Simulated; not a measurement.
## Run report: SiO$_{2}$, single-point calculation

The run: single-point calculation of SiO$_{2}$ (Ama2, 12 atoms in the cell). Method and program: DFT LDA, scalar-relativistic, plane waves, PAW, no spin polarisation.

The structure derives from a Materials Project entry. Figures and captions count atoms from 1; the log counts them from 0 in places.

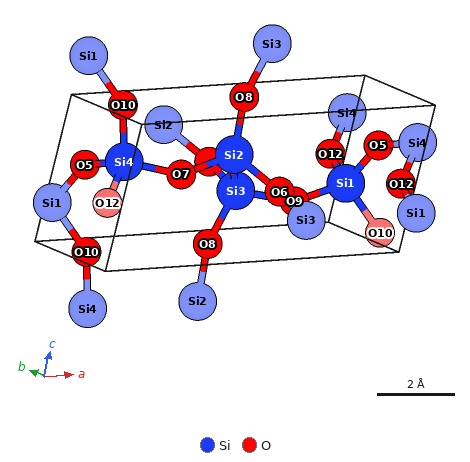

The structure (ball-and-stick view of the cell of the calculation, seen slightly off an axis; neighbours outside the cell are drawn fainter; atoms are numbered from 1 in the order of the input). An atom can appear more than once, as a periodic image.

## The input
```yaml
crystal:
  lattice:
    - [8.27706003, 0.0, 0.0]
    - [0.0, 4.40433797, 2.4810154021]
    - [0.0, -4.40433797, 2.4810154021]
  atoms:
    - { symbol: Si, position: [0.93732906, 0.66867348, 0.34023657] }
    - { symbol: Si, position: [0.43732906, 0.34023657, 0.66867348] }
    - { symbol: Si, position: [0.56267094, 0.66867348, 0.34023657] }
    - { symbol: Si, position: [0.06267094, 0.34023657, 0.66867348] }
    - { symbol: O, position: [0.0, 0.60341678, 0.60341678] }
    - { symbol: O, position: [0.54331973, 0.03192788, 0.46532553] }
    - { symbol: O, position: [0.25, 0.26123199, 0.57361252] }
    - { symbol: O, position: [0.45668027, 0.46532553, 0.03192788] }
    - { symbol: O, position: [0.75, 0.57361252, 0.26123199] }
    - { symbol: O, position: [0.04331973, 0.46532553, 0.03192788] }
    - { symbol: O, position: [0.5, 0.60341678, 0.60341678] }
    - { symbol: O, position: [0.95668027, 0.03192788, 0.46532553] }
basis:
  ecutwfc: 420
kpoints:
  mp_grid: { grid: [2, 4, 4] }
hamiltonian:
  xc: lda
scf:
  occupations: { method: gaussian, width: 0.1 }
output:
  forces: true
  stress: true
  eigenvalues: true
```

Launched with:
```bash
dft run input.yaml --threads 2 --pin off --max-ram 5120MiB --backend cpu --events-out ev --progress --plain --runs-dir out
```

## Output
```
Engine: dft, x86_64-unknown-linux-gnu
Pseudopotentials: kind: paw
Pseudopotential: Si, paw, valence charge 4, recommended cutoff 420 eV (normal), Si.paw
Pseudopotential: O, paw, valence charge 6, recommended cutoff 420 eV (normal), O.paw
Functional definition: SPW92
  exchange = slater_x
  correlation = pw_c
Crystal: 12 atoms, lattice volume = 180.891 Å³
Basis set: ecut = 420 eV, 3541 PW (Γ)
Bands: 44, of which v1, the nominal top of the filled ones, is band 32 counted from 1 (31 counted from 0)
Symmetry: 4 space group operations
Space group: Ama2 (ITA 40), of the structure as read, at distance tolerance 5.7e-5 Å
k-points: 14 of 32 (time reversal used)
Non-local potential: Si, projectors of the file, l = 0: 2, l = 1: 2, l = 2: 2
Non-local potential: O, projectors of the file, l = 0: 2, l = 1: 2, l = 2: 1
PAW form: soft (Blöchl's): semilocal exchange-correlation on the pseudo side does not see the compensation charge
PAW frozen core: Si, regenerated for the run's functional, and the local potential with it (the file was generated under x = pbe(κ = 0.804, μ = 0.2195149727645171), c = pbe(β = 0.06672455060314922))
PAW frozen core: O, regenerated for the run's functional, and the local potential with it (the file was generated under x = pbe(κ = 0.804, μ = 0.2195149727645171), c = pbe(β = 0.06672455060314922))
PAW one-centre angular grid: Si, 110 points (default); XC on 64 Gauss nodes
PAW one-centre angular grid: O, 110 points (default); XC on 64 Gauss nodes
Initial density: superposition of atomic densities (neutral atoms: chi_scale 0, normalization atom), corrected by the library's trained network
Initial wavefunctions: pseudopotential atomic-orbital guess
Functional: x = slater, c = lda
SCF iter   1: F=—  HF=-6890.792476 eV  |F-HF|=—  |Δ(HF+E_count)|=         —  Δρ=1.19e-2  dr2=2.28e-1  ethr=1.77e-3  ⟨swp⟩=7.6  Hψ=3375  notcnv=0  defer=5
preconditioner: auto → Resta (q_TF=auto, 2.294 Å⁻¹)  ε∞=2.8  [insulator: Δε(μ)=5.418 eV  Ē_g=16.259 eV  σ=0.100 eV  W_gap=1.00  n_scr=36 (ndim 8)  ℏωp=22.1 eV  f_vac=0.257  D(μ)=0.00/eV (n_scr^D=0)  ε∞_Penn≈2.8]
SCF iter   2: F=—  HF=-6890.728823 eV  |F-HF|=—  |Δ(HF+E_count)|=   6.37e-2  Δρ=3.27e-3  dr2=6.06e-3  ethr=3.56e-4  ⟨swp⟩=2.0  Hψ=1156  notcnv=0  defer=72
SCF iter   3: F=—  HF=-6890.727120 eV  |F-HF|=—  |Δ(HF+E_count)|=   1.70e-3  Δρ=1.43e-3  dr2=2.03e-3  ethr=9.47e-6  ⟨swp⟩=2.5  Hψ=982  notcnv=0  defer=30
automatic band count: iteration 3 solves 41 bands in place of 44: the levels show a gap, and the empty bands left out lie too high to hold charge; the band table lists the bands solved (type scf.n_extra_bands for more)
SCF iter   4: F=—  HF=-6890.726648 eV  |F-HF|=—  |Δ(HF+E_count)|=   4.71e-4  Δρ=6.29e-4  dr2=4.23e-4  ethr=3.17e-6  ⟨swp⟩=1.0  Hψ=543  notcnv=0  defer=30
SCF iter   5: F=—  HF=-6890.726544 eV  |F-HF|=—  |Δ(HF+E_count)|=   1.05e-4  Δρ=1.51e-4  dr2=2.90e-5  ethr=6.61e-7  ⟨swp⟩=1.5  Hψ=694  notcnv=0  defer=30
SCF iter   6: F=—  HF=-6890.726447 eV  |F-HF|=—  |Δ(HF+E_count)|=   9.61e-5  Δρ=2.10e-5  dr2=9.08e-7  ethr=4.53e-8  ⟨swp⟩=2.2  Hψ=873  notcnv=0  defer=30
SCF iter   7: F=-6890.726448 eV  HF=-6890.726448 eV  |F-HF|=6.94e-8  |Δ(HF+E_count)|=   7.12e-7  Δρ=3.97e-6  dr2=3.21e-8  ethr=1.56e-10  ⟨swp⟩=10.4  Hψ=2926  notcnv=0
SCF 1 converged in 7 iterations: F = -6890.726448 eV  dr2 = 3.21e-8
  greatest PAW one-centre occupation: 0.857 electrons in one spin orbital (limit 2), on the O atom at site 10 (counted from 0), in its partial waves of l = 0
```

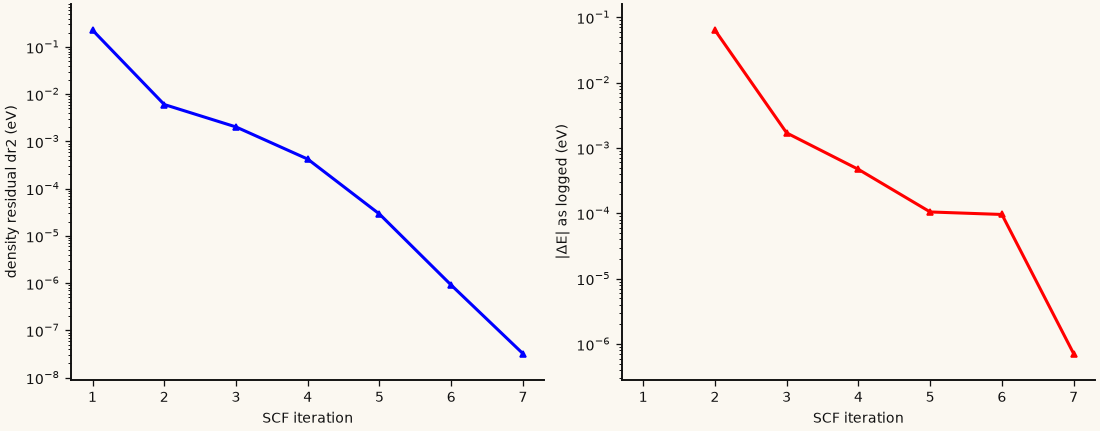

Convergence of the self-consistent field: density residual dr2 and size of the energy change against the SCF iteration. The residual falls at every step.

```
SCF converged after 7 iterations
Free energy (F): -6890.726448 eV
Harris-Foulkes:  -6890.726448 eV  (|F-HF|=6.94e-8)
Internal energy: -6890.726448 eV  (E = F + TS)
E sigma→0 (E₀):  -6890.726448 eV
Fermi energy:    3.292019 eV
--- Per-component energies (eV) ---
  E_band       = -399.399800
  E_kinetic    = 1600.957882
  E_local      = -4751.501855  (includes V_loc(G=0)·N_el)
  E_nonlocal   = 501.816981
  E_hartree    = 1753.088766
  E_xc         = -802.325303
  E_vxc        = -938.837423  (∫ρ·V_xc dr)
  E_paw        = -3132.189234  (= ΣΔE_a)
  E_vpaw       = -318.033769  (= ΣTr[D̂ρ^β])
  E_aug_tail   = 0.021315  (compensation charges beyond the density's cutoff)
  E_ewald      = -2061.707695
  E_core_change = 1.112695  (= ΣΔE_core)
  E_smearing   = -0.000000  (= −TS)
  E_closure    = -0.000000  (closes the sum)
  Σ components = -6890.726448   (vs F -6890.726448, Δ=0.00e0)
--- Forces (eV/Å), atoms counted from 1 ---
  atom   1  Si    -0.00440190     0.00508371    -0.00298346
  atom   2  Si    -0.00440190    -0.00508371    -0.00298346
  atom   3  Si     0.00440190     0.00508371    -0.00298346
  atom   4  Si     0.00440190    -0.00508371    -0.00298346
  atom   5  O      0.00000000     0.00000000    -0.10397623
  atom   6  O     -0.06643251    -0.04616309     0.00983049
  atom   7  O      0.00000000    -0.03909317     0.09028560
  atom   8  O      0.06643251     0.04616309     0.00983049
  atom   9  O      0.00000000     0.03909317     0.09028560
  atom  10  O     -0.06643251     0.04616309     0.00983049
  atom  11  O      0.00000000     0.00000000    -0.10397623
  atom  12  O      0.06643251    -0.04616309     0.00983049
  max |Σ_I F_I| component: 6.87e-6 eV/Å
--- Stress (GPa, compression-positive) ---
       -1.539543       0.000000       0.000000
        0.000000      -1.528466      -0.000000
        0.000000      -0.000000      -1.306528
  P = ⅓ Tr σ = -1.4582 GPa (-14.582 kbar)
--- Band table (eV; the first three rows and the last of 14) ---
  k-point 0: bands = ["-18.5661", "-18.1173", "-17.0963", "-16.4270", "-16.4245", "-16.3864", "-16.3750", "-16.3742", "-8.8993", "-7.8467", "-5.6788", "-5.2229", "-5.1084", "-5.0167", "-4.8354", "-4.7004", "-2.5047", "-2.2836", "-1.8864", "-1.7395", "-1.4980", "-1.2723", "-1.2426", "-1.1997", "-1.1989", "-1.1410", "-0.3232", "-0.2377", "-0.1928", "0.1805", "0.3920", "0.5010", "6.0830", "8.4443", "8.9466", "9.3180", "9.5073", "10.4538", "10.5654", "10.7753", "10.9605"]
  k-point 1: bands = ["-18.4005", "-17.9378", "-17.3028", "-16.6626", "-16.4418", "-16.4346", "-16.3919", "-16.3891", "-8.4818", "-7.4553", "-6.1833", "-5.4037", "-5.0228", "-4.9228", "-4.6336", "-4.5135", "-2.5750", "-2.3429", "-1.9047", "-1.8676", "-1.7552", "-1.4601", "-1.3582", "-1.1716", "-1.0653", "-0.8462", "-0.6978", "-0.2783", "-0.1962", "0.1386", "0.2164", "0.4212", "6.8791", "9.0562", "9.1691", "9.4682", "9.8645", "10.1034", "10.3721", "10.4500", "11.1451"]
  k-point 2: bands = ["-18.1163", "-17.6362", "-17.6276", "-17.0670", "-16.4496", "-16.4364", "-16.4131", "-16.4009", "-7.8515", "-6.9056", "-6.8273", "-5.7611", "-4.9043", "-4.7969", "-4.4472", "-4.3923", "-2.6280", "-2.4192", "-2.2191", "-2.0612", "-1.8463", "-1.4643", "-1.4452", "-1.0217", "-0.9825", "-0.8830", "-0.4638", "-0.4399", "-0.2838", "-0.1120", "0.0506", "0.3635", "8.3400", "8.7603", "9.5338", "9.7781", "9.7983", "10.1211", "10.3319", "10.6381", "11.0073"]
  k-point 13: bands = ["-17.9699", "-17.9699", "-17.2567", "-17.2567", "-16.4304", "-16.4304", "-16.4269", "-16.4269", "-7.5496", "-7.5496", "-5.9446", "-5.9446", "-4.7388", "-4.7388", "-4.6302", "-4.6302", "-2.3716", "-2.3716", "-1.9035", "-1.9035", "-1.8493", "-1.8493", "-1.4539", "-1.4539", "-1.2179", "-1.2179", "-0.5517", "-0.5517", "-0.0470", "-0.0470", "0.2132", "0.2132", "8.7340", "8.7340", "9.0509", "9.0509", "9.9675", "9.9675", "10.7295", "10.7295", "11.0990"]
```

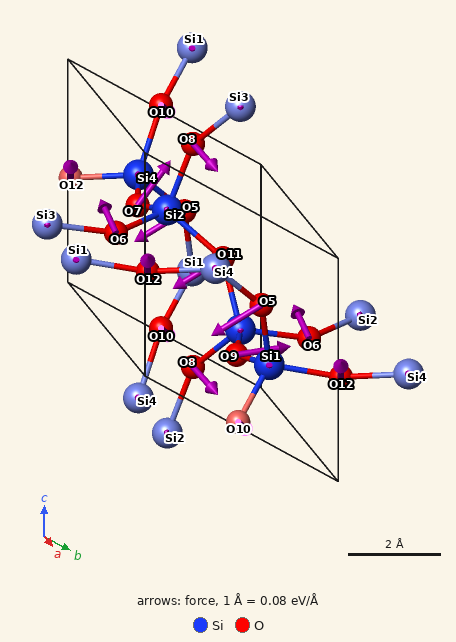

Forces on the atoms as pink arrows (ball-and-stick view of the cell of the calculation, seen slightly off an axis; neighbours outside the cell are drawn fainter; atoms are numbered from 1 in the order of the input). The largest act on O5, O7, O9, O11 (0.10 eV/Å); O6, O8, O10, O12 (0.08 eV/Å). The geometry is not a stationary point of this energy.

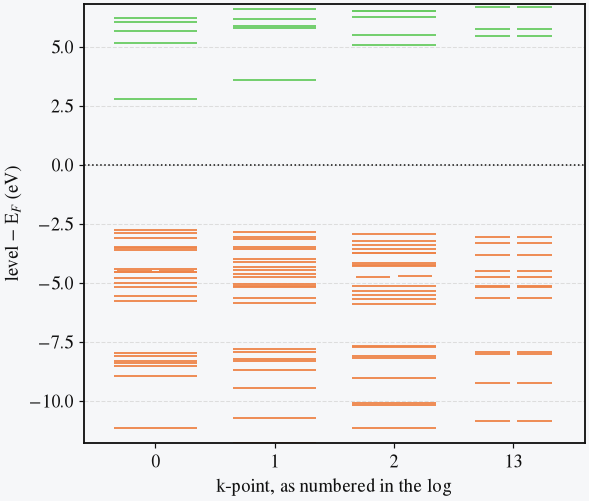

Kohn–Sham levels near the Fermi level (dotted) at the few k-points that the log prints; levels within 0.02 eV of each other stand side by side. Among these points the highest filled and lowest empty levels are 5.58 eV apart, which is the gap on the mesh.

## Results in brief

```json
{"quantity": "outcome", "value": "converged"}
{"quantity": "space group (tolerance 0.01 Å)", "value": "Ama2 (40)"}
{"quantity": "electrons treated", "value": "64"}
{"quantity": "free energy", "value": "−6890.7264 eV"}
{"quantity": "Fermi energy", "value": "3.292 eV"}
{"quantity": "gap on the k-point mesh", "value": "5.58 eV"}
{"quantity": "pressure", "value": "−1.46 GPa"}
{"quantity": "largest force (length of the vector)", "value": "0.104 eV/Å"}
{"quantity": "hardware", "value": "2 threads of Oxide Virtual Turin-like (Zen 5), 32 GiB of memory available, shared host"}
{"quantity": "wall time", "value": "2.5 s (CPU time 4.5 s)"}
{"quantity": "peak memory", "value": "0.45 GiB"}
```
